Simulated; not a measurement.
GaN

```yaml
crystal:
  lattice:
    - [4.27047, 0.00000, 0.00000]
    - [0.00000, 4.27047, 0.00000]
    - [0.00000, 0.00000, 4.27047]
  atoms:
    - { symbol: Ga, position: [0.00000, 0.00000, 0.00000] }
    - { symbol: Ga, position: [0.50000, 0.50000, 0.00000] }
    - { symbol: Ga, position: [0.50000, 0.00000, 0.50000] }
    - { symbol: Ga, position: [0.00000, 0.50000, 0.50000] }
    - { symbol: N, position: [0.50000, 0.00000, 0.00000] }
    - { symbol: N, position: [0.00000, 0.50000, 0.00000] }
    - { symbol: N, position: [0.00000, 0.00000, 0.50000] }
    - { symbol: N, position: [0.50000, 0.50000, 0.50000] }
```

Space group Fm-3m; a structure from a database of computed crystals, not necessarily the ambient phase.

These are results of Kohn-Sham DFT of a periodic cell, PBE, built-in PAW, not measurements.

In a PAW calculation such maps are meaningful between the atoms, not at the nuclei.

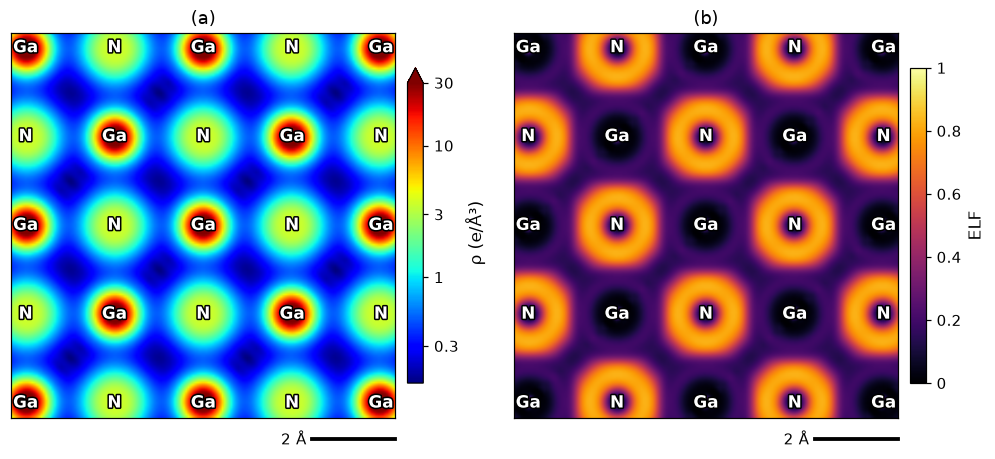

Figure 1. (a) valence electron density; (b) ELF on the (010) plane of the conventional cell.

What does the map show?

Answer. Atoms in the plane: Ga and N. Ga–N (2.14 Å): ρ is about 0.5 e/Å³ halfway; the ELF peaks at about 0.85 in the valence shell of N, 0.7 Å from its nucleus, and is about 0.35 at the midpoint. Between the atoms the lowest density in this plane is 0.16 e/Å³.

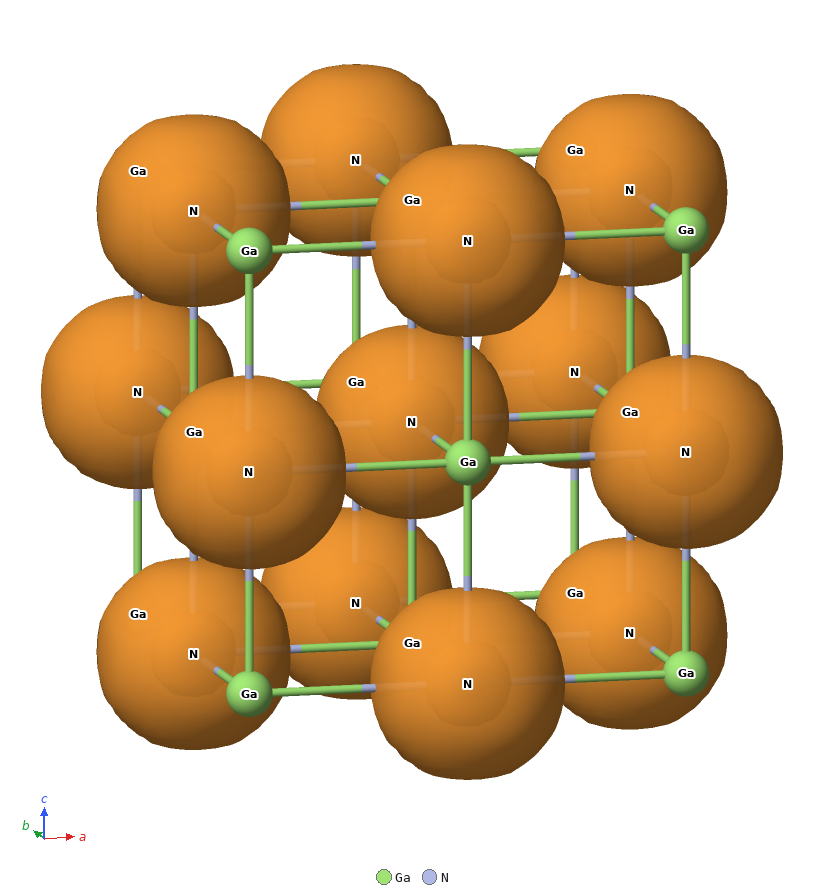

Figure 2. Isosurface of the electron localisation function at 0.65 (orange), seen slightly off an axis. Only the valence region is drawn (cores and ρ < 0.01 e/Å³ removed). Sticks mark near contacts.

Where are the electrons localised?

Answer. At this value the surface marks out four regions wrapped around N (the valence shell of each), counted in one cell of 8 atoms. Any copies at cell faces, edges or corners count once.

Metal or insulator at this level of theory?

Answer. It is gapped, with a Kohn–Sham gap of 0.55 eV on the k-point mesh, an upper bound to the gap of this method.

The PBE single point behind this (2 atoms in its input) took 0.81 s of wall time on 2 threads of Arm Neoverse V2, with a peak memory of 0.28 GiB. Command: `dft run input.yaml --threads 2 --pin off --max-ram 5632MiB --backend cpu --events-out ev --progress --plain --runs-dir out`. The host was shared, so the time is rough. The program was a development build.
